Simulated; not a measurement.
Geometry relaxation of H2O

The run: geometry relaxation of H2O. Method and program: RKS PBE0-D4/def2-TZVP.

Figures and captions count atoms from 1; the log counts them from 0 in places.

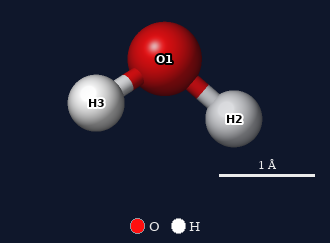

**Figure 1.** The structure as given in the input (ball-and-stick view, seen at a tilt; atoms are numbered from 1 in the order of the input). Bond lengths as drawn: H–O 0.96 Å.

**The input**
```yaml
crystal:
  periodic: [false, false, false]
  atoms:
    - {symbol: O, position_ang: [-0.156500, -0.114156, -2.041033]}
    - {symbol: H, position_ang: [-0.210204, 0.675490, -1.491229]}
    - {symbol: H, position_ang: [0.567456, 0.053528, -2.647838]}
basis:
  gaussian: {orbitals: def2-TZVP}
hamiltonian: {xc: pbe0, dispersion: d4}
relax: {f_tol: 0.005, max_steps: 200}
```

Run on 4 threads of AMD EPYC, 31 GiB of memory available, shared host.

Command:
```bash
dft run in.yaml --threads 4 --pin off --events-out ev --progress --plain --max-ram 9574MiB
```

**Log**
```
Functional definition: PBE0
  name "PBE0"
  cite "Adamo & Barone, J. Chem. Phys. 110, 6158 (1999) doi:10.1063/1.478522"
  cite "Perdew, Burke & Ernzerhof, Phys. Rev. Lett. 77, 3865 (1996) doi:10.1103/PhysRevLett.77.3865"
  parent pbe
  parameter a = 0.25
  parameter kappa = 0.804
  parameter beta = 0.06672455060314922
  exchange = (1 - a)*pbe_x(kappa = kappa, mu = beta*pi^2/3) + a*exact_x
  correlation = pbe_c(beta = beta)
239 factors; their error is unknown
mean field evaluation 1: about -2074.4248 eV, gradient 5.0e1 eV
mean field evaluation 2: about -2069.6042 eV, gradient 7.2e1 eV
mean field evaluation 4: about -2078.3290 eV, gradient 1.6e-1 eV
mean field evaluation 8: about -2078.3326 eV, gradient 2.6e-1 eV
mean field -2078.33262268 eV, -76.3773151390 hartree, gradient 1.4e-5 eV, S^2 0.000000; 0 other end points of the search recorded, 0 dependent functions left out
the calculation of the forces begins
reference -2078.33263673 eV, -76.3773156554 hartree; 5, 5 occupied and 38, 38 virtual orbitals, 239 factors
relax step   1: F+E_penalty+E_count = -2078.33688447 eV  Δ(F+E_penalty+E_count) = +0.000e0 eV  max|allowed force component| = 1.747e-1 eV/Å  Δτ_max = 0.0000 Å  (22 SCF iters, accepted)
these checks for a lower state are left out or cut short: starts, cluster_reference, orbital_swaps, neighbouring_geometries, increment
239 factors; their error is unknown
mean field evaluation 16: about -2078.3293 eV, gradient 3.4e-1 eV
mean field -2078.33305323 eV, -76.3773309614 hartree, gradient 1.2e-5 eV, S^2 0.000000; 0 other end points of the search recorded, 0 dependent functions left out
the calculation of the forces begins
reference -2078.33306724 eV, -76.3773314765 hartree; 5, 5 occupied and 38, 38 virtual orbitals, 239 factors
relax step   2: F+E_penalty+E_count = -2078.33731065 eV  Δ(F+E_penalty+E_count) = -4.262e-4 eV  max|allowed force component| = 4.030e-2 eV/Å  Δτ_max = 0.0021 Å  (28 SCF iters, accepted)
these checks for a lower state are left out or cut short: starts, cluster_reference, orbital_swaps, neighbouring_geometries, increment
239 factors; their error is unknown
mean field -2078.33307628 eV, -76.3773318085 hartree, gradient 1.2e-5 eV, S^2 0.000000; 0 other end points of the search recorded, 0 dependent functions left out
the calculation of the forces begins
reference -2078.33309028 eV, -76.3773323231 hartree; 5, 5 occupied and 38, 38 virtual orbitals, 239 factors
relax step   3: F+E_penalty+E_count = -2078.33733180 eV  Δ(F+E_penalty+E_count) = -2.116e-5 eV  max|allowed force component| = 4.024e-3 eV/Å  Δτ_max = 0.0006 Å  (28 SCF iters, accepted)
239 factors; their error is unknown
mean field evaluation 32: about -2078.3295 eV, gradient 2.5e-1 eV
```

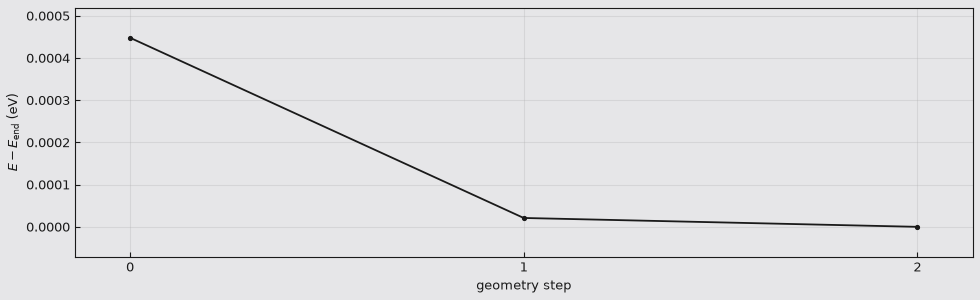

**Figure 2.** Progress of the relaxation, step by step (the first geometry is step 0 here and step 1 in the log). The atoms keep their places after the best rigid fit (all moves are under 0.005 Å). Distances before and after: O1–H2 0.964 → 0.960 Å. The energy falls by next to nothing (0.0 eV) in 2 geometry steps. Largest force component: 0.17 eV/Å at the start, 0.004 eV/Å at the end. (Atoms are counted from 1 in the order of the input.)

```
mean field -2078.33307628 eV, -76.3773318085 hartree, gradient 1.2e-5 eV, S^2 0.000000; 1 other end points of the search recorded, 0 dependent functions left out
the calculation of the forces begins
reference -2078.33309028 eV, -76.3773323231 hartree; 5, 5 occupied and 38, 38 virtual orbitals, 239 factors
Total energy: -2078.33734581 eV, -76.3774887107 hartree
Atom 0 at    -0.156706    -0.112740    -2.039940 Å, force    -0.002829    -0.004024     0.000251 eV/Å
Atom 1 at    -0.209727     0.673745    -1.492797 Å, force     0.002030     0.001523    -0.001039 eV/Å
Atom 2 at     0.567185     0.053857    -2.647364 Å, force     0.000798     0.002501     0.000788 eV/Å
Dipole moment:     0.247408     0.351485    -0.022231 e Å
```

**Trajectory as extended XYZ (Å, eV, eV/Å), 3 frames, from step=1 to step=3**
```
3
Properties=species:S:1:pos:R:3:forces:R:3 step=1 energy=-2078.33688
O    -0.1565   -0.1142   -2.0410   -0.0269   0.1669   0.1316
H    -0.2102    0.6755   -1.4912    0.0169  -0.1747  -0.1265
H     0.5675    0.0535   -2.6478    0.0101   0.0078  -0.0050
3
Properties=species:S:1:pos:R:3:forces:R:3 step=2 energy=-2078.33731
O    -0.1568   -0.1133   -2.0402   -0.0026   0.0403   0.0279
H    -0.2096    0.6741   -1.4927    0.0015  -0.0393  -0.0262
H     0.5672    0.0540   -2.6473    0.0010  -0.0010  -0.0016
3
Properties=species:S:1:pos:R:3:forces:R:3 step=3 energy=-2078.33733
O    -0.1567   -0.1127   -2.0399   -0.0028  -0.0040   0.0003
H    -0.2097    0.6737   -1.4928    0.0020   0.0015  -0.0010
H     0.5672    0.0539   -2.6474    0.0008   0.0025   0.0008
```

**Summary**

```tsv
quantity	value
outcome	converged
total energy	−2078.3373 eV
mean-field energy	−2078.3331 eV
dispersion energy	−0.0043 eV
SCF solution under orbital rotations	stable
largest force (length of the vector) at the end	0.005 eV/Å
dipole moment	2.07 D
peak memory	0.42 GiB
```

Time and hardware: the PBE0-D4/def2-TZVP relaxation behind this (3 atoms in its input) took 0.25 s of wall time on 4 threads of AMD EPYC 9R45. The machine was shared, so the time is rough. The program was a development build.
